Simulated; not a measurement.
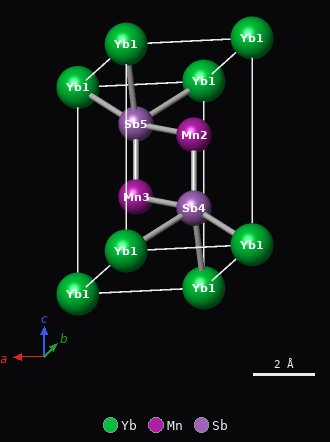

**Figure 1.** The starting structure (ball-and-stick view of the cell of the calculation, seen at an oblique angle; atoms are numbered from 1 in the order of the input). An atom can appear more than once, as a periodic image. Near neighbours in the periodic cell (some may lie outside the picture): Yb has 6 Sb at 3.05 Å; Mn has 4 Sb at 2.57 to 2.60 Å; Sb has 4 Mn at 2.57 to 2.60 Å and 3 Yb at 3.05 Å.

# Geometry relaxation, with input and output: YbMn$_{2}$Sb$_{2}$ (part 1 of 2)

The run: geometry relaxation of YbMn$_{2}$Sb$_{2}$ (5 atoms in the cell). Method and program: DFT, PBEsol, plane waves, PAW, spin-polarised.

The structure derives from an entry of the Crystallography Open Database. Figures and captions count atoms from 1; the log counts them from 0 in places.

The input:
```yaml
crystal:
  lattice:
    - [4.16827003, 0.0, 0.0]
    - [-2.084135015, 3.6098277358, 0.0]
    - [0.0, 0.0, 7.2927128567]
  atoms:
    - { symbol: Yb, position: [0.0, 0.0, 0.0] }
    - { symbol: Mn, position: [0.3333333333, 0.6666666667, 0.6097585883], spin: 3.07 }
    - { symbol: Mn, position: [0.6666666667, 0.3333333333, 0.3902414117], spin: 3.07 }
    - { symbol: Sb, position: [0.3333333333, 0.6666666667, 0.2567777228] }
    - { symbol: Sb, position: [0.6666666667, 0.3333333333, 0.7432222772] }
basis:
  ecutwfc: 420
  xc_grid: 4
kpoints:
  mp_grid: { grid: [9, 9, 4], shift: [0.5, 0.5, 0.5] }
hamiltonian:
  xc: pbesol
scf:
  occupations: { method: gaussian, width: 0.05 }
output:
  forces: true
  eigenvalues: true
  stress: true
magnetization:
  spin_polarized: true
relax:
  adjacent_minimum: "off"
  f_tol: 0.005
  max_steps: 80
  cell: { stress_tol: 0.05 }
```

Command:
```bash
dft run input.yaml --threads 8 --pin off --max-ram 14336MiB --backend cpu --events-out ev --progress --plain --runs-dir out
```

The program's output:
```
Warning: crystal.symmetry: narrowed to the stabiliser of the k-point mesh — unitary ops 12 → 4; excluded 8 operations that carry a point of the 9×9×4 mesh (shift [0.5, 0.5, 0.5]) off the mesh (the run samples exactly the mesh kpoints.mp_grid names, as under crystal.symmetry.detect: false, and its converged state has the mesh's symmetry, not the crystal's; ε∞, the Born charges and the force constants of a linear response (`dielectric:` by the response, `phonons.method: dfpt`) are averaged over those of the crystal's operations that the state keeps within a tolerance, where `mesh_tensors`, `unaveraged_element` or `gamma_mean_max_change_ev_ang2` stands beside them; a row that `dielectric.field_direction` solves alone is averaged likewise, with nothing beside; a Γ-centred mesh of equal divisions is mapped onto itself by every operation and keeps the whole group, as does a half-shifted one under kpoints.further_shifts: images)
Engine: dft, aarch64-unknown-linux-gnu
Pseudopotentials: kind: paw
Pseudopotential: Yb, paw, valence charge 24, recommended cutoff 420 eV (normal), Yb.paw
Pseudopotential: Mn, paw, valence charge 15, recommended cutoff 420 eV (normal), Mn.paw
Pseudopotential: Sb, paw, valence charge 15, recommended cutoff 420 eV (normal), Sb.paw
Functional definition: PBEsol
  exchange = pbesol_x
  correlation = pbesol_c
Crystal: 5 atoms, lattice volume = 109.732 Å³
Basis set: ecut = 420 eV, 2083 PW (Γ), exchange–correlation on 120×120×200 points (64 copies of the dense FFT grid, shifted against one another)
Bands: 55, of which v1, the nominal top of the filled ones, is band 42 counted from 1 (41 counted from 0)
Symmetry: 4 space group operations
k-points: 90 of 324
Non-local potential: Yb, projectors of the file, l = 0: 3, l = 1: 2, l = 2: 2, l = 3: 3
Non-local potential: Mn, projectors of the file, l = 0: 3, l = 1: 2, l = 2: 3, l = 3: 1
Non-local potential: Sb, projectors of the file, l = 0: 2, l = 1: 2, l = 2: 2, l = 3: 2
PAW form: soft (Blöchl's): semilocal exchange-correlation on the pseudo side does not see the compensation charge
PAW frozen core: Yb, regenerated for the run's functional, and the local potential with it (the file was generated under x = pbe(κ = 0.804, μ = 0.2195149727645171), c = pbe(β = 0.06672455060314922))
PAW frozen core: Mn, regenerated for the run's functional, and the local potential with it (the file was generated under x = pbe(κ = 0.804, μ = 0.2195149727645171), c = pbe(β = 0.06672455060314922))
PAW frozen core: Sb, regenerated for the run's functional, and the local potential with it (the file was generated under x = pbe(κ = 0.804, μ = 0.2195149727645171), c = pbe(β = 0.06672455060314922))
PAW one-centre angular grid: Yb, 590 points (default); XC on 64 Gauss nodes
PAW one-centre angular grid: Mn, 590 points (default); XC on 64 Gauss nodes
PAW one-centre angular grid: Sb, 590 points (default); XC on 64 Gauss nodes
Initial density: superposition of atomic densities (chi_scale 0.1, normalization cell)
Starting moments: Σ|m| = 6.14 μB on 2 of 5 sites
Initial wavefunctions: pseudopotential atomic-orbital guess
Functional: x = pbesol(κ = 0.804, μ = 0.12345679012345678), c = pbesol(β = 0.046)
iter 1 solved again at ethr=1.38e-3 eV; its pass at ethr=3.10e-3 eV (dr2=1.16e0 eV) is discarded
SCF iter   1: F=—  HF=-34229.428431 eV  |F-HF|=—  |Δ(HF+E_count)|=         —  Δρ=1.86e-2 (↑1.74e-2 ↓1.86e-2)  dr2=1.18e0  dr2_m=1.31e-1  M=5.704 μB ∫|m|=6.397 μB  β_m=0.30  ethr=1.38e-3  ⟨swp⟩=1.8  Hψ=54446  notcnv=0
Mixer restart at iter 1: flushing history
preconditioner: auto → Kerker (q_TF=auto, 2.609 Å⁻¹)  [metal: Δε(μ)=0.005 eV  Ē_g=15.569 eV  σ=0.050 eV  W_gap=0.05  n_scr=36 (ndim 8)  ℏωp=28.8 eV  f_vac=0.000  D(μ)=7.32/eV (n_scr^D=80)]
spin=Collinear: Kerker preconditioning applied to the charge; magnetization (m = ρ↑ − ρ↓) channel mixes plain (no charge-response kernel on spin).
SCF iter   2: F=—  HF=-34229.664397 eV  |F-HF|=—  |Δ(HF+E_count)|=   2.36e-1  Δρ=1.38e-2 (↑1.38e-2 ↓1.38e-2)  dr2=1.15e0  dr2_m=8.57e-2  M=5.689 μB ∫|m|=6.454 μB  β_m=0.52  ethr=1.38e-3  ⟨swp⟩=3.0  Hψ=17338  notcnv=0
SCF iter   3: F=—  HF=-34230.371260 eV  |F-HF|=—  |Δ(HF+E_count)|=   7.07e-1  Δρ=1.16e-2 (↑1.16e-2 ↓1.09e-2)  dr2=1.27e0  dr2_m=3.22e-2  M=5.602 μB ∫|m|=6.472 μB  β_m=0.76  ethr=1.37e-3  ⟨swp⟩=2.2  Hψ=14170  notcnv=0  defer=941
SCF iter   4: F=—  HF=-34230.947266 eV  |F-HF|=—  |Δ(HF+E_count)|=   5.76e-1  Δρ=1.20e-2 (↑1.20e-2 ↓8.71e-3)  dr2=4.02e-1  dr2_m=1.34e-2  M=5.440 μB ∫|m|=6.369 μB  β_m=0.60  ethr=1.37e-3  ⟨swp⟩=3.6  Hψ=17549  notcnv=0  defer=942
SCF iter   5: F=—  HF=-34230.784848 eV  |F-HF|=—  |Δ(HF+E_count)|=   1.62e-1  Δρ=3.81e-3 (↑2.35e-3 ↓3.81e-3)  dr2=2.05e-1  dr2_m=1.28e-3  M=5.419 μB ∫|m|=6.378 μB  β_m=0.61  ethr=4.78e-4  ⟨swp⟩=3.2  Hψ=22782  notcnv=0  defer=921
SCF iter   6: F=—  HF=-34230.753314 eV  |F-HF|=—  |Δ(HF+E_count)|=         —  Δρ=3.23e-3 (↑3.23e-3 ↓1.16e-3)  dr2=1.62e-2  dr2_m=1.59e-3  M=5.394 μB ∫|m|=6.302 μB  β_m=0.61  ethr=2.44e-4  ⟨swp⟩=2.6  Hψ=13978  notcnv=0  defer=911
Mixer restart at iter 6: flushing history
SCF iter   7: F=—  HF=-34230.766595 eV  |F-HF|=—  |Δ(HF+E_count)|=   1.33e-2  Δρ=1.70e-3 (↑1.70e-3 ↓9.82e-4)  dr2=4.02e-3  dr2_m=1.17e-3  M=5.434 μB ∫|m|=6.319 μB  β_m=0.81  ethr=1.92e-5  ⟨swp⟩=2.3  Hψ=17896  notcnv=0  defer=911
SCF iter   8: F=—  HF=-34230.770685 eV  |F-HF|=—  |Δ(HF+E_count)|=   4.09e-3  Δρ=2.00e-3 (↑2.00e-3 ↓1.05e-3)  dr2=1.11e-2  dr2_m=5.74e-4  M=5.454 μB ∫|m|=6.316 μB  β_m=0.88  ethr=4.79e-6  ⟨swp⟩=2.0  Hψ=14165  notcnv=0  defer=911
SCF iter   9: F=—  HF=-34230.778104 eV  |F-HF|=—  |Δ(HF+E_count)|=   7.42e-3  Δρ=1.13e-3 (↑1.07e-3 ↓1.13e-3)  dr2=3.03e-3  dr2_m=2.98e-6  M=5.480 μB ∫|m|=6.326 μB  β_m=0.71  ethr=4.79e-6  ⟨swp⟩=3.0  Hψ=21419  notcnv=0  defer=911
SCF iter  10: F=—  HF=-34230.774235 eV  |F-HF|=—  |Δ(HF+E_count)|=   3.87e-3  Δρ=1.07e-3 (↑1.07e-3 ↓4.17e-4)  dr2=2.03e-3  dr2_m=1.22e-4  M=5.492 μB ∫|m|=6.332 μB  β_m=0.63  ethr=3.61e-6  ⟨swp⟩=3.0  Hψ=21292  notcnv=0  defer=913
SCF iter  11: F=—  HF=-34230.774157 eV  |F-HF|=—  |Δ(HF+E_count)|=   7.83e-5  Δρ=2.64e-4 (↑2.64e-4 ↓1.97e-4)  dr2=3.42e-4  dr2_m=6.16e-6  M=5.481 μB ∫|m|=6.323 μB  β_m=0.82  ethr=2.41e-6  ⟨swp⟩=2.0  Hψ=13999  notcnv=0  defer=904
SCF iter  12: F=—  HF=-34230.774108 eV  |F-HF|=—  |Δ(HF+E_count)|=   4.86e-5  Δρ=1.22e-4 (↑1.22e-4 ↓5.00e-5)  dr2=1.86e-5  dr2_m=3.71e-6  M=5.477 μB ∫|m|=6.318 μB  β_m=0.77  ethr=4.07e-7  ⟨swp⟩=2.1  Hψ=17408  notcnv=0  defer=904
SCF iter  13: F=—  HF=-34230.774127 eV  |F-HF|=—  |Δ(HF+E_count)|=   1.92e-5  Δρ=6.87e-5 (↑6.87e-5 ↓1.71e-5)  dr2=6.62e-6  dr2_m=1.09e-6  M=5.476 μB ∫|m|=6.318 μB  β_m=0.89  ethr=2.22e-8  ⟨swp⟩=2.6  Hψ=18276  notcnv=0  defer=904
SCF iter  14: F=—  HF=-34230.774134 eV  |F-HF|=—  |Δ(HF+E_count)|=   6.97e-6  Δρ=1.17e-5 (↑1.17e-5 ↓1.10e-5)  dr2=6.52e-7  dr2_m=2.41e-9  M=5.475 μB ∫|m|=6.318 μB  β_m=0.87  ethr=7.88e-9  ⟨swp⟩=2.6  Hψ=17532  notcnv=0  defer=904
SCF iter  15: F=—  HF=-34230.774134 eV  |F-HF|=—  |Δ(HF+E_count)|=   4.81e-8  Δρ=4.99e-6 (↑4.99e-6 ↓3.67e-6)  dr2=1.20e-7  dr2_m=1.79e-9  M=5.475 μB ∫|m|=6.318 μB  β_m=0.94  ethr=7.76e-10  ⟨swp⟩=2.1  Hψ=17223  notcnv=0  defer=904
SCF iter  16: F=—  HF=-34230.774134 eV  |F-HF|=—  |Δ(HF+E_count)|=   1.70e-8  Δρ=2.08e-6 (↑2.05e-6 ↓2.08e-6)  dr2=2.21e-8  dr2_m=9.76e-10  M=5.475 μB ∫|m|=6.318 μB  β_m=0.97  ethr=1.43e-10  ⟨swp⟩=2.0  Hψ=17212  notcnv=0  defer=904
SCF iter  17: F=—  HF=-34230.774134 eV  |F-HF|=—  |Δ(HF+E_count)|=   1.85e-8  Δρ=9.64e-7 (↑9.64e-7 ↓6.53e-7)  dr2=5.66e-9  dr2_m=1.11e-10  M=5.475 μB ∫|m|=6.318 μB  β_m=0.98  ethr=2.63e-11  ⟨swp⟩=2.0  Hψ=16491  notcnv=0  defer=904
SCF iter  18: F=-34230.774134 eV  HF=-34230.774134 eV  |F-HF|=8.80e-9  |Δ(HF+E_count)|=   1.34e-9  Δρ=1.35e-6 (↑1.35e-6 ↓7.62e-7)  dr2=7.50e-9  dr2_m=1.76e-10  M=5.475 μB ∫|m|=6.318 μB  ethr=6.74e-12  ⟨swp⟩=10.4  Hψ=52313  notcnv=0
SCF 1 converged in 18 iterations: F = -34230.774134 eV  dr2 = 7.50e-9
  greatest PAW one-centre occupation: 1.002 electrons in one spin orbital (limit 2), on the Mn atom at site 2 (counted from 0), in its partial waves of l = 1
relax step   1: F+E_penalty+E_count = -34230.77413418 eV  Δ(F+E_penalty+E_count) = +0.000e0 eV  max|allowed force component| = 3.746e-2 eV/Å  Δτ_max = 0.0000 Å  P = -0.279 GPa  Ω = 109.732 Å³  (18 SCF iters, dr2 threshold 1.00e-7 eV, accepted)
Crystal: 5 atoms, lattice volume = 109.268 Å³
Basis set: ecut = 420 eV, 2071 PW (Γ), exchange–correlation on 120×120×200 points (64 copies of the dense FFT grid, shifted against one another)
Initial density: handed on by an earlier stage of this run
Starting moments: Σ|m| = 6.14 μB on 2 of 5 sites; this step starts from the density that it was given
Initial wavefunctions: those handed on with the density
iter 1 solved again at ethr=3.59e-7 eV; its pass at ethr=3.10e-3 eV (dr2=3.02e-4 eV) is discarded
SCF iter   1: F=—  HF=-34230.774799 eV  |F-HF|=—  |Δ(HF+E_count)|=         —  Δρ=1.08e-3 (↑1.08e-3 ↓6.00e-4)  dr2=3.11e-4  dr2_m=6.68e-4  M=5.441 μB ∫|m|=6.283 μB  β_m=0.65  ethr=3.59e-7  ⟨swp⟩=3.3  Hψ=50024  notcnv=0
preconditioner: auto → Kerker (q_TF=auto, 2.611 Å⁻¹)  [metal: Δε(μ)=0.002 eV  Ē_g=15.668 eV  σ=0.050 eV  W_gap=0.03  n_scr=36 (ndim 8)  ℏωp=28.9 eV  f_vac=0.008  D(μ)=5.05/eV (n_scr^D=36)]
spin=Collinear: Kerker preconditioning applied to the charge; magnetization (m = ρ↑ − ρ↓) channel mixes plain (no charge-response kernel on spin).
SCF iter   2: F=—  HF=-34230.774666 eV  |F-HF|=—  |Δ(HF+E_count)|=   1.33e-4  Δρ=2.79e-4 (↑1.14e-4 ↓2.79e-4)  dr2=6.97e-5  dr2_m=2.47e-5  M=5.444 μB ∫|m|=6.287 μB  β_m=0.50  ethr=3.59e-7  ⟨swp⟩=2.0  Hψ=17365  notcnv=0
SCF iter   3: F=—  HF=-34230.774735 eV  |F-HF|=—  |Δ(HF+E_count)|=   6.89e-5  Δρ=2.28e-4 (↑2.08e-4 ↓2.28e-4)  dr2=4.36e-5  dr2_m=4.07e-5  M=5.440 μB ∫|m|=6.282 μB  β_m=0.61  ethr=8.30e-8  ⟨swp⟩=2.3  Hψ=17339  notcnv=0
SCF iter   4: F=—  HF=-34230.774807 eV  |F-HF|=—  |Δ(HF+E_count)|=   7.18e-5  Δρ=1.48e-4 (↑9.50e-5 ↓1.48e-4)  dr2=4.26e-5  dr2_m=1.13e-5  M=5.437 μB ∫|m|=6.280 μB  β_m=0.58  ethr=5.19e-8  ⟨swp⟩=3.0  Hψ=18415  notcnv=0
SCF iter   5: F=—  HF=-34230.774821 eV  |F-HF|=—  |Δ(HF+E_count)|=   1.41e-5  Δρ=8.43e-5 (↑6.75e-5 ↓8.43e-5)  dr2=6.84e-5  dr2_m=1.37e-6  M=5.435 μB ∫|m|=6.278 μB  β_m=0.79  ethr=5.07e-8  ⟨swp⟩=2.1  Hψ=15107  notcnv=0
SCF iter   6: F=—  HF=-34230.774812 eV  |F-HF|=—  |Δ(HF+E_count)|=   8.92e-6  Δρ=1.19e-4 (↑1.19e-4 ↓4.33e-5)  dr2=1.87e-5  dr2_m=1.68e-6  M=5.429 μB ∫|m|=6.273 μB  β_m=0.83  ethr=5.07e-8  ⟨swp⟩=2.1  Hψ=17526  notcnv=0
SCF iter   7: F=—  HF=-34230.774818 eV  |F-HF|=—  |Δ(HF+E_count)|=   6.29e-6  Δρ=3.34e-5 (↑3.34e-5 ↓1.17e-5)  dr2=1.85e-6  dr2_m=1.83e-7  M=5.431 μB ∫|m|=6.275 μB  β_m=0.85  ethr=2.22e-8  ⟨swp⟩=2.0  Hψ=17272  notcnv=0
SCF iter   8: F=—  HF=-34230.774819 eV  |F-HF|=—  |Δ(HF+E_count)|=   1.09e-6  Δρ=7.96e-6 (↑7.96e-6 ↓6.14e-6)  dr2=1.41e-7  dr2_m=9.25e-9  M=5.432 μB ∫|m|=6.276 μB  β_m=0.92  ethr=2.21e-9  ⟨swp⟩=2.1  Hψ=17465  notcnv=0
SCF iter   9: F=—  HF=-34230.774820 eV  |F-HF|=—  |Δ(HF+E_count)|=   2.67e-7  Δρ=5.07e-6 (↑5.07e-6 ↓2.71e-6)  dr2=5.56e-8  dr2_m=2.31e-9  M=5.432 μB ∫|m|=6.276 μB  β_m=0.96  ethr=1.68e-10  ⟨swp⟩=2.1  Hψ=17216  notcnv=0
SCF iter  10: F=-34230.774820 eV  HF=-34230.774820 eV  |F-HF|=8.95e-8  |Δ(HF+E_count)|=   3.05e-8  Δρ=4.24e-6 (↑4.24e-6 ↓3.47e-6)  dr2=9.13e-8  dr2_m=2.20e-9  M=5.432 μB ∫|m|=6.276 μB  ethr=6.62e-11  ⟨swp⟩=4.3  Hψ=50177  notcnv=0
SCF 2 converged in 10 iterations: F = -34230.774820 eV  dr2 = 9.13e-8
relax step   2: F+E_penalty+E_count = -34230.77481958 eV  Δ(F+E_penalty+E_count) = -6.854e-4 eV  max|allowed force component| = 6.549e-3 eV/Å  Δτ_max = 0.0019 Å  P = -0.005 GPa  Ω = 109.268 Å³  energy of the carried Pulay correction = +1.273e-4 eV  (10 SCF iters, dr2 threshold 3.69e-7 eV, accepted)
Crystal: 5 atoms, lattice volume = 109.263 Å³
iter 1 solved again at ethr=1.89e-8 eV; its pass at ethr=3.10e-3 eV (dr2=1.59e-5 eV) is discarded
SCF iter   1: F=—  HF=-34230.774847 eV  |F-HF|=—  |Δ(HF+E_count)|=         —  Δρ=1.65e-4 (↑1.09e-4 ↓1.65e-4)  dr2=1.27e-5  dr2_m=1.53e-5  M=5.432 μB ∫|m|=6.274 μB  β_m=0.65  ethr=1.89e-8  ⟨swp⟩=3.0  Hψ=50491  notcnv=0
preconditioner: auto → Kerker (q_TF=auto, 2.611 Å⁻¹)  [metal: Δε(μ)=0.002 eV  Ē_g=15.669 eV  σ=0.050 eV  W_gap=0.02  n_scr=36 (ndim 8)  ℏωp=28.9 eV  f_vac=0.008  D(μ)=5.04/eV (n_scr^D=36)]
spin=Collinear: Kerker preconditioning applied to the charge; magnetization (m = ρ↑ − ρ↓) channel mixes plain (no charge-response kernel on spin).
SCF iter   2: F=—  HF=-34230.774854 eV  |F-HF|=—  |Δ(HF+E_count)|=   7.47e-6  Δρ=6.50e-5 (↑4.17e-5 ↓6.50e-5)  dr2=4.09e-6  dr2_m=2.04e-6  M=5.432 μB ∫|m|=6.275 μB  β_m=0.65  ethr=1.51e-8  ⟨swp⟩=2.1  Hψ=15182  notcnv=0
SCF iter   3: F=—  HF=-34230.774857 eV  |F-HF|=—  |Δ(HF+E_count)|=   2.24e-6  Δρ=2.33e-5 (↑2.33e-5 ↓1.73e-5)  dr2=9.61e-7  dr2_m=1.84e-7  M=5.432 μB ∫|m|=6.274 μB  β_m=0.56  ethr=4.86e-9  ⟨swp⟩=2.1  Hψ=17811  notcnv=0
SCF iter   4: F=—  HF=-34230.774856 eV  |F-HF|=—  |Δ(HF+E_count)|=   2.97e-7  Δρ=1.23e-5 (↑1.07e-5 ↓1.23e-5)  dr2=7.23e-7  dr2_m=4.20e-8  M=5.432 μB ∫|m|=6.274 μB  β_m=0.52  ethr=1.14e-9  ⟨swp⟩=3.0  Hψ=18589  notcnv=0
SCF iter   5: F=—  HF=-34230.774856 eV  |F-HF|=—  |Δ(HF+E_count)|=   8.05e-8  Δρ=8.24e-6 (↑4.25e-6 ↓8.24e-6)  dr2=3.43e-7  dr2_m=1.46e-8  M=5.431 μB ∫|m|=6.274 μB  β_m=0.73  ethr=8.61e-10  ⟨swp⟩=2.0  Hψ=14432  notcnv=0
SCF iter   6: F=—  HF=-34230.774856 eV  |F-HF|=—  |Δ(HF+E_count)|=   1.13e-8  Δρ=5.71e-6 (↑5.71e-6 ↓3.16e-6)  dr2=5.94e-8  dr2_m=1.48e-8  M=5.431 μB ∫|m|=6.274 μB  β_m=0.86  ethr=4.09e-10  ⟨swp⟩=2.0  Hψ=14643  notcnv=0
SCF iter   7: F=—  HF=-34230.774856 eV  |F-HF|=—  |Δ(HF+E_count)|=   1.91e-8  Δρ=1.14e-6 (↑1.08e-6 ↓1.14e-6)  dr2=4.09e-9  dr2_m=2.43e-10  M=5.431 μB ∫|m|=6.274 μB  β_m=0.93  ethr=7.07e-11  ⟨swp⟩=2.0  Hψ=14836  notcnv=0
SCF iter   8: F=—  HF=-34230.774856 eV  |F-HF|=—  |Δ(HF+E_count)|=   8.18e-9  Δρ=9.22e-7 (↑9.22e-7 ↓7.94e-7)  dr2=2.03e-9  dr2_m=3.98e-10  M=5.431 μB ∫|m|=6.274 μB  β_m=0.97  ethr=4.86e-12  ⟨swp⟩=2.0  Hψ=17425  notcnv=0
SCF iter   9: F=—  HF=-34230.774856 eV  |F-HF|=—  |Δ(HF+E_count)|=   2.71e-9  Δρ=5.08e-7 (↑5.08e-7 ↓2.68e-7)  dr2=8.59e-10  dr2_m=2.07e-11  M=5.431 μB ∫|m|=6.274 μB  β_m=0.98  ethr=2.42e-12  ⟨swp⟩=2.0  Hψ=17154  notcnv=0
SCF iter  10: F=-34230.774856 eV  HF=-34230.774856 eV  |F-HF|=1.96e-9  |Δ(HF+E_count)|=  1.53e-10  Δρ=7.22e-7 (↑7.22e-7 ↓3.46e-7)  dr2=1.46e-9  dr2_m=3.89e-11  M=5.431 μB ∫|m|=6.274 μB  ethr=1.02e-12  ⟨swp⟩=3.4  Hψ=43945  notcnv=0
SCF 3 converged in 10 iterations: F = -34230.774856 eV  dr2 = 1.46e-9
relax step   3: F+E_penalty+E_count = -34230.77485632 eV  Δ(F+E_penalty+E_count) = -3.675e-5 eV  max|allowed force component| = 2.951e-3 eV/Å  Δτ_max = 0.0017 Å  P = +0.008 GPa  Ω = 109.263 Å³  energy of the carried Pulay correction = +1.287e-4 eV  (10 SCF iters, dr2 threshold 2.68e-9 eV, accepted)
Initial wavefunctions: pseudopotential atomic-orbital guess (no wavefunctions were taken with the density)
iter 1 solved again at ethr=9.49e-8 eV; its pass at ethr=3.10e-3 eV (dr2=7.97e-5 eV) is discarded
```

The run behind this (5 atoms in its input) needed 72 s (wall time) on 8 threads of Arm Neoverse V1, with a peak memory of 1.3 GiB. The host was shared, so the time is rough. The program was a development build.
